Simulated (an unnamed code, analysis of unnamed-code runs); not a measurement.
# V_O (site 2) (+1) in a 256-atom cell of Li3VO4 (Pmn2_1)

How does the lattice of Li3VO4 (Pmn2_1) respond to V_O (site 2) at charge +1, and which states lie at the filling edge? The model is a cell of 256 host atoms with 1 O taken out.

Calculated with the unnamed code; plane-wave PAW DFT, LDA; relaxation and single points of a defect supercell at fixed charge in a uniform background.

### 1. Set-up

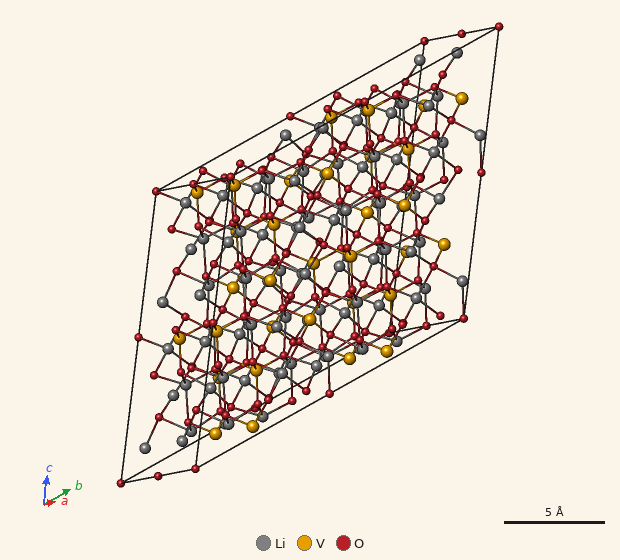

Start, viewed slightly off an axis; lithium grey, vanadium orange, oxygen red. Bonds to atoms that aren't drawn are left out. Some periodic images of atoms are drawn too.

The cell holds 255 atoms: 96 Li, 32 V and 127 O. Its edges and angles: a = 14.362 Å, b = 15.682 Å, c = 16.332 Å, α = 53.3°, β = 61.0°, γ = 65.7°. It derives from Li3VO4 (space group Pmn2_1). Nearest the centre at fractional (0.311, 0.494, 0.756): V110 at 1.70 Å, Li36 at 1.92 Å, Li38 at 1.92 Å, Li105 at 1.94 Å, O62 at 2.76 Å, O119 at 2.81 Å, O120 at 2.81 Å, Li41 at 2.89 Å. The cell carries charge +1.

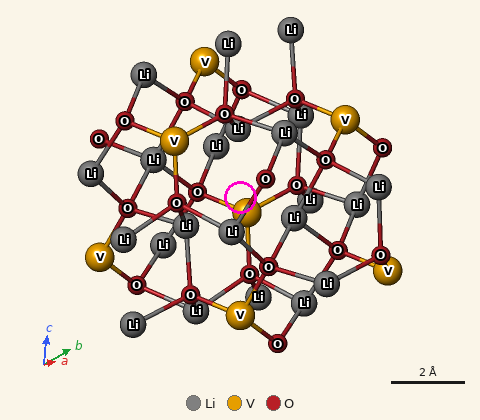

The atoms within 5 Å of the centre. A ring marks the centre wherever it is empty.

Known beforehand: the electronic dielectric constant, (3.32, 3.19, 3.41), and the static one, (6.21, 5.90, 7.18), computed on the host (DFPT, PBEsol, on the LDA cell), and a cell off the functional's own equilibrium shifts the ionic part.

The cell's shortest repeat is 14.4 Å.

The run is spin-polarised, with the moment locked to 1 μB.

### 2. Geometry, LDA

Random displacements of about 0.08 Å break the site symmetry at the start, so that the relaxation can reach a distorted minimum if there is one. Forces are taken at the zone centre alone. The cell holds 1 electron fewer than the neutral one, with a uniform background that keeps it neutral on the whole. The electron count is odd, so at least one spin is unpaired; this run locks the moment at 1 μB.

qp1_M1.relax_smeared/input.yaml reads:

```yaml
crystal:
  lattice:
    - [0.0, 5.32810379, 4.8145771]
    - [6.18849757, 0.0, 4.8145771]
    - [6.18849757, 5.32810379, 0.0]
  atoms:
    - { symbol: Li, position: [0.21530853, 0.79555643, 0.45186853] }
    - { symbol: Li, position: [0.71530853, 0.29555643, 0.95186853] }
    - { symbol: Li, position: [0.29555643, 0.21530853, 0.03726652] }
    - { symbol: Li, position: [0.79555643, 0.71530853, 0.53726652] }
    - { symbol: Li, position: [0.04813147, 0.46273348, 0.28469147] }
    - { symbol: Li, position: [0.54813147, 0.96273348, 0.78469147] }
    - { symbol: Li, position: [0.46273348, 0.54813147, 0.20444357] }
    - { symbol: Li, position: [0.96273348, 0.04813147, 0.70444357] }
    - { symbol: Li, position: [0.34032429, 0.670966, 0.829034] }
    - { symbol: Li, position: [0.84032429, 0.170966, 0.329034] }
    - { symbol: Li, position: [0.170966, 0.34032429, 0.65967571] }
    - { symbol: Li, position: [0.670966, 0.84032429, 0.15967571] }
    - { symbol: V, position: [0.08521509, 0.91628243, 0.08371757] }
    - { symbol: V, position: [0.58521509, 0.41628243, 0.58371757] }
    - { symbol: V, position: [0.41628243, 0.08521509, 0.41478491] }
    - { symbol: V, position: [0.91628243, 0.58521509, 0.91478491] }
    - { symbol: O, position: [0.10247484, 0.0087914, 0.21827506] }
    - { symbol: O, position: [0.60247484, 0.5087914, 0.71827506] }
    - { symbol: O, position: [0.40996991, 0.23874972, 0.76125028] }
    - { symbol: O, position: [0.90996991, 0.73874972, 0.26125028] }
    - { symbol: O, position: [0.32954129, 0.78172494, 0.9912086] }
    - { symbol: O, position: [0.82954129, 0.28172494, 0.4912086] }
    - { symbol: O, position: [0.0087914, 0.60247484, 0.67045871] }
    - { symbol: O, position: [0.5087914, 0.10247484, 0.17045871] }
    - { symbol: O, position: [0.28172494, 0.32954129, 0.39752516] }
    - { symbol: O, position: [0.78172494, 0.82954129, 0.89752516] }
    - { symbol: O, position: [0.12265741, 0.48736876, 0.01263124] }
    - { symbol: O, position: [0.62265741, 0.98736876, 0.51263124] }
    - { symbol: O, position: [0.48736876, 0.62265741, 0.37734259] }
    - { symbol: O, position: [0.98736876, 0.12265741, 0.87734259] }
    - { symbol: O, position: [0.23874972, 0.90996991, 0.59003009] }
    - { symbol: O, position: [0.73874972, 0.40996991, 0.09003009] }
  supercell: [2, 2, 2]
  defects: [{ vacancy: 59 }]
total_charge: 1
basis:
  ecutwfc: 420
  xc_grid: 2
hamiltonian:
  xc: lda
kpoints:
  mp_grid: { grid: [1, 1, 1] }
magnetization:
  spin_polarized: true
  initial_magnetization: 1
  spin_locking: { lock_magnetization: hard }
scf:
  occupations: { method: fermi_dirac, width: 0.01 }
  max_iter: 100
output:
  forces: true
  charged_corrections: { epsilon: [3.32, 3.19, 3.41], static_epsilon: [6.21, 5.9, 7.18] }
relax:
  f_tol: 0.01
  max_steps: 80
  random_displacement: { amplitude: 0.08, seed: 7 }
checkpoint:
  write: "../qp1_M1.relax_smeared.run"
  compress: false
  write_wavefunctions: true
  write_every: 100000
```

On the command line:

```
$ dft run input.yaml --threads 12 --pin off --max-ram 56524MiB --backend cuda --events-out ev --progress --plain --runs-dir out
```

Numbers of over 12 decimals in the logs are rounded to 6 here.

Log:

```text
[... repeated set-up lines and file paths are left out, and long positions are rounded to six places ...]
Engine: dft, aarch64-unknown-linux-gnu
Pseudopotentials: kind: paw
Pseudopotential: Li, paw, valence charge 3, recommended cutoff 420 eV (normal), Li.paw
Pseudopotential: V, paw, valence charge 13, recommended cutoff 420 eV (normal), V.paw
Pseudopotential: O, paw, valence charge 6, recommended cutoff 420 eV (normal), O.paw
Functional definition: SPW92
  exchange = slater_x
  correlation = pw_c
[...]
Crystal: 255 atoms, lattice volume = 2540.014 Å³
Basis set: ecut = 420 eV, 49591 PW (Γ), exchange–correlation on 192×216×240 points (8 copies of the dense FFT grid, shifted against one another)
Bands: 988, of which v1, the nominal top of the filled ones, is band 733 counted from 1 (732 counted from 0)
Symmetry: 1 space group operations
k-points: 1
Non-local potential: Li, projectors of the file, l = 0: 3, l = 1: 2, l = 2: 1
Non-local potential: V, projectors of the file, l = 0: 3, l = 1: 2, l = 2: 3, l = 3: 1
Non-local potential: O, projectors of the file, l = 0: 2, l = 1: 2, l = 2: 1
PAW form: soft (Blöchl's): semilocal exchange-correlation on the pseudo side does not see the compensation charge
PAW frozen core: V, regenerated for the run's functional, and the local potential with it (the file was generated under x = pbe(κ = 0.804, μ = 0.219515), c = pbe(β = 0.066725))
PAW frozen core: O, regenerated for the run's functional, and the local potential with it (the file was generated under x = pbe(κ = 0.804, μ = 0.219515), c = pbe(β = 0.066725))
PAW one-centre angular grid: Li, 110 points (default); XC on 64 Gauss nodes
PAW one-centre angular grid: V, 590 points (default); XC on 64 Gauss nodes
PAW one-centre angular grid: O, 110 points (default); XC on 64 Gauss nodes
Initial density: superposition of atomic densities (chi_scale 0.1, normalization cell, long waves kept (reshape's long-wave potential 0.30 eV rms))
Starting moments: Σ|m| = 1 μB on 255 of 255 sites
Initial wavefunctions: pseudopotential atomic-orbital guess
[...]
Functional: x = slater, c = lda
SCF iter   1: F=—  HF=-181747.253763 eV  |F-HF|=—  |Δ(HF+E_count)|=         —  Δρ=4.88e-2 (↑4.88e-2 ↓4.77e-2)  dr2=3.04e2  dr2_m=2.96e-1  M=1.000 μB ∫|m|=1.062 μB  β_m=0.30  ethr=3.10e-3  ⟨swp⟩=5.0  Hψ=6342  notcnv=0  defer=188
preconditioner: auto → Resta (q_TF=auto, 2.489 Å⁻¹)  ε∞=5.1  [insulator: Δε(μ)=0.082 eV  Ē_g=11.590 eV  σ=0.010 eV  W_gap=0.97  n_scr=670 (ndim 8)  ℏωp=23.5 eV  f_vac=0.000  D(μ)=3.18/eV (n_scr^D=0)  ε∞_Penn≈5.1]
spin=Collinear: Resta preconditioning applied to the charge; magnetization (m = ρ↑ − ρ↓) channel mixes plain (no charge-response kernel on spin).
SCF iter   2: F=—  HF=-181712.482480 eV  |F-HF|=—  |Δ(HF+E_count)|=    3.48e1  Δρ=2.66e-2 (↑2.57e-2 ↓2.66e-2)  dr2=7.08e1  dr2_m=1.16e-1  M=1.000 μB ∫|m|=1.065 μB  β_m=0.30  ethr=3.10e-3  ⟨swp⟩=3.0  Hψ=3768  notcnv=0  defer=496
[...]
SCF iter  16: F=-181697.996635 eV  HF=-181697.996637 eV  |F-HF|=1.25e-6  |Δ(HF+E_count)|=   2.50e-7  Δρ=3.70e-6 (↑3.70e-6 ↓3.36e-6)  dr2=1.51e-6  dr2_m=6.74e-9  M=1.000 μB ∫|m|=1.164 μB  ethr=1.71e-10  ⟨swp⟩=3.0  Hψ=4060  notcnv=0
SCF 1 converged in 16 iterations: F = -181697.996635 eV  dr2 = 1.51e-6
  greatest PAW one-centre occupation: 1.000 electrons in one spin orbital (limit 2), on the Li atom at site 226 (counted from 0), in its partial waves of l = 0
relax step   1: F+E_penalty+E_count = -181697.99663538 eV  Δ(F+E_penalty+E_count) = +0.000e0 eV  max|allowed force component| = 7.226e0 eV/Å  Δτ_max = 0.0000 Å  (16 SCF iters, dr2 threshold 2.50e-6 eV, accepted)
[...]
Starting moments: Σ|m| = 1 μB on 255 of 255 sites; this step starts from the density that it was given
[...]
iter 1 solved again at ethr=1.32e-4 eV; its pass at ethr=3.10e-3 eV (dr2=1.93e0 eV) is discarded
SCF iter   1: F=—  HF=-181707.822046 eV  |F-HF|=—  |Δ(HF+E_count)|=         —  Δρ=5.31e-3 (↑5.31e-3 ↓4.92e-3)  dr2=1.94e0  dr2_m=3.29e-2  M=1.000 μB ∫|m|=1.134 μB  β_m=0.30  ethr=1.32e-4  ⟨swp⟩=1.0  Hψ=8291  notcnv=0  defer=194
[...]
SCF 2 converged in 9 iterations: F = -181707.397109 eV  dr2 = 6.26e-5
[...]
SCF 3 converged in 9 iterations: F = -181711.138913 eV  dr2 = 3.14e-5
[...]
SCF 4 converged in 9 iterations: F = -181711.434895 eV  dr2 = 3.58e-6
[...]
SCF 5 converged in 8 iterations: F = -181711.491113 eV  dr2 = 1.95e-6
[...]
SCF 6 converged in 9 iterations: F = -181711.492518 eV  dr2 = 2.74e-8
[...]
SCF 7 converged in 8 iterations: F = -181711.492792 eV  dr2 = 2.43e-8
[...]
SCF converged after 8 iterations
[...]
- { symbol: Li, position: [0.731656, 0.774248, 0.101538] }
    - { symbol: Li, position: [0.981797, 0.523996, 0.352514] }
    - { symbol: Li, position: [0.668313, 0.832793, 0.417432] }
    - { symbol: Li, position: [0.920350, 0.585367, 0.164517] }
    - { symbol: Li, position: [0.586898, 0.670787, 0.327850] }
    - { symbol: Li, position: [0.835426, 0.919601, 0.080353] }
    - { symbol: V, position: [0.542417, 0.958558, 0.041564] }
    - { symbol: V, position: [0.792783, 0.707652, 0.291658] }
    - { symbol: V, position: [0.708583, 0.542472, 0.207126] }
    - { symbol: V, position: [0.958026, 0.792270, 0.457964] }
    - { symbol: O, position: [0.551988, 0.504359, 0.109442] }
    - { symbol: O, position: [0.799331, 0.752679, 0.361182] }
    - { symbol: O, position: [0.705287, 0.618625, 0.379601] }
    - { symbol: O, position: [0.954172, 0.868352, 0.132020] }
    - { symbol: O, position: [0.662978, 0.889042, 0.497542] }
    - { symbol: O, position: [0.915129, 0.640725, 0.245609] }
    - { symbol: O, position: [0.503873, 0.801457, 0.334995] }
    - { symbol: O, position: [0.755002, 0.550648, 0.085211] }
    - { symbol: O, position: [0.641405, 0.664875, 0.197958] }
    - { symbol: O, position: [0.890237, 0.914121, 0.449726] }
    - { symbol: O, position: [0.561608, 0.744023, 0.005854] }
    - { symbol: O, position: [0.810253, 0.991878, 0.258351] }
    - { symbol: O, position: [0.743531, 0.810861, 0.188851] }
    - { symbol: O, position: [0.994494, 0.561027, 0.439100] }
    - { symbol: O, position: [0.618074, 0.952229, 0.297998] }
    - { symbol: O, position: [0.869876, 0.704800, 0.044909] }
    - { symbol: Li, position: [0.608071, 0.897714, 0.726240] }
    - { symbol: Li, position: [0.857214, 0.647761, 0.976378] }
    - { symbol: Li, position: [0.654800, 0.606360, 0.515359] }
    - { symbol: Li, position: [0.897482, 0.858746, 0.768574] }
    - { symbol: Li, position: [0.526276, 0.734849, 0.643878] }
    - { symbol: Li, position: [0.774359, 0.981147, 0.892595] }
    - { symbol: Li, position: [0.732260, 0.774072, 0.602830] }
    - { symbol: Li, position: [0.979127, 0.523003, 0.854681] }
    - { symbol: Li, position: [0.670262, 0.835831, 0.914300] }
    - { symbol: Li, position: [0.921091, 0.585307, 0.664926] }
    - { symbol: Li, position: [0.586488, 0.669925, 0.830833] }
    - { symbol: Li, position: [0.834913, 0.921017, 0.580066] }
    - { symbol: V, position: [0.541875, 0.958557, 0.542573] }
    - { symbol: V, position: [0.793499, 0.708014, 0.792190] }
    - { symbol: V, position: [0.709583, 0.542293, 0.707938] }
    - { symbol: V, position: [0.958115, 0.792916, 0.957421] }
    - { symbol: O, position: [0.553609, 0.504382, 0.608587] }
    - { symbol: O, position: [0.801756, 0.754609, 0.859269] }
    - { symbol: O, position: [0.706197, 0.619037, 0.880976] }
    - { symbol: O, position: [0.954409, 0.870850, 0.630416] }
    - { symbol: O, position: [0.664557, 0.891387, 0.995408] }
    - { symbol: O, position: [0.916264, 0.640659, 0.746056] }
    - { symbol: O, position: [0.504642, 0.801261, 0.835091] }
    - { symbol: O, position: [0.755959, 0.550611, 0.585873] }
    - { symbol: O, position: [0.642212, 0.664352, 0.699627] }
    - { symbol: O, position: [0.890658, 0.914715, 0.949201] }
    - { symbol: O, position: [0.555498, 0.736615, 0.513608] }
    - { symbol: O, position: [0.811023, 0.994583, 0.756312] }
    - { symbol: O, position: [0.744387, 0.811134, 0.689213] }
    - { symbol: O, position: [0.993792, 0.560952, 0.938685] }
    - { symbol: O, position: [0.619291, 0.955570, 0.795039] }
    - { symbol: O, position: [0.869702, 0.704266, 0.545969] }
```

It took 21 s on 1 × NVIDIA GB200 with 12 threads of Arm Neoverse V2, shared host; peak memory 4.3 GiB; 67 s of CPU time.

Step by step:

```csv
step,energy less that of the first step (eV),largest force component (eV/Å)
1,0.0000,7.2265
2,-9.4005,3.1245
3,-13.1423,0.5074
4,-13.4383,0.1976
5,-13.4945,0.0423
6,-13.4959,0.0194
7,-13.4962,0.0049
```

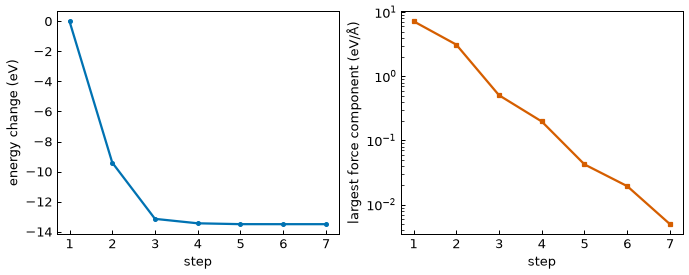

Energy and largest force along the relaxation.

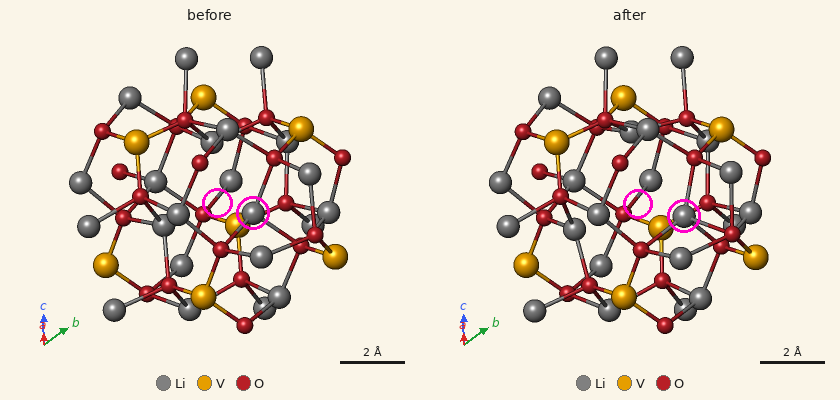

Before and after: the atoms that start within 5 Å of the centre. Li105, which moves most, is ringed if it is among them. A ring with no atom in it marks the empty centre.

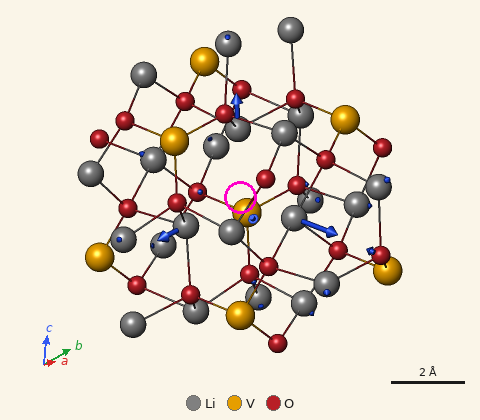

Displacements in the relaxation from the typed sites near the centre, exaggerated, the mean shift taken out; the longest in the cell stands for 0.60 Å. A ring marks the centre wherever it is empty.

The atoms that moved most (Å, from the sites as typed, ahead of the random displacement, the mean shift of all atoms taken out):

```csv
atom,dx,dy,dz,length
Li105,0.000,0.063,0.595,0.598
Li36,-0.268,0.185,-0.086,0.337
Li38,0.268,0.186,-0.085,0.337
V110,0.000,-0.169,-0.003,0.169
O250,0.000,0.011,-0.126,0.127
Li226,-0.059,0.036,0.053,0.087
Li228,0.059,0.036,0.053,0.087
Li41,0.000,0.036,-0.060,0.070
```

The largest force component ends at 0.0049 eV/Å, within the tolerance of 0.01 eV/Å. The energy fell by 13.50 eV, counted from the randomly displaced start.

Neighbours of the ideal centre at the end:

```csv
atom,distance (Å)
V110,1.861
Li36,2.255
Li38,2.259
Li105,2.541
O62,2.706
O119,2.833
O120,2.837
Li41,2.949
```

[end of part 1 of 2]

[Logs are printed without paths, hosts, clocks, repeated set-up lines and the standing remarks that a program may print on its own settings, such as how far it seeks lower states.]

[Hosts, paths, dates, database ids (printed as entryN), source tags and the programs' standing remarks are cut or masked in the printed files.]

[A defect's name tells the site on which it was built; relaxed atoms can leave that site.]

[For some hosts the program warned that the k-mesh of the response run may be too coarse for force constants and the static dielectric constant; such warnings are not shown here.]
